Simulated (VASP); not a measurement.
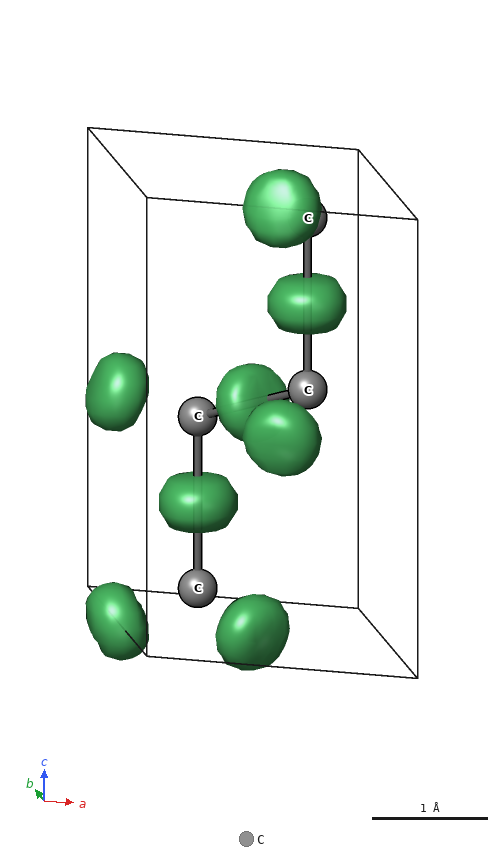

C. Isosurface of the electron localisation function at 0.85 (green), seen slightly off an axis. Only the valence region is drawn (cores and ρ < 0.01 e/Å³ removed). Sticks mark near contacts.

Space group P6₃/mmc.

All numbers below come from VASP Kohn-Sham DFT of a periodic cell, LDA, VASP PAW LDA potentials, recommended in VASP.

In a PAW calculation such maps are meaningful between the atoms, not at the nuclei.

> What do the ELF domains correspond to?

The ELF exceeds this value in eight regions between bonded C–C atoms (shared pairs), counted in one cell of 4 atoms. Any copies at cell faces, edges or corners count once.

Values along the shortest contacts:
C–C (1.53 Å): the ELF peaks at about 0.95 between the atoms, as expected for a shared electron pair.

> Does the calculation give a band gap?

It is gapped, with a Kohn–Sham gap of 3.0 eV on the k-point mesh (the band edges may lie off the mesh, which would make the gap smaller).

Run time: the LDA single point behind this (4 atoms in its input) took 12 s (wall time) on one MPI rank of Intel Xeon Platinum 8488C (Sapphire Rapids). Command: `mpirun -np 1 vasp_std > vasp.out`. The host was shared, so the time is rough.
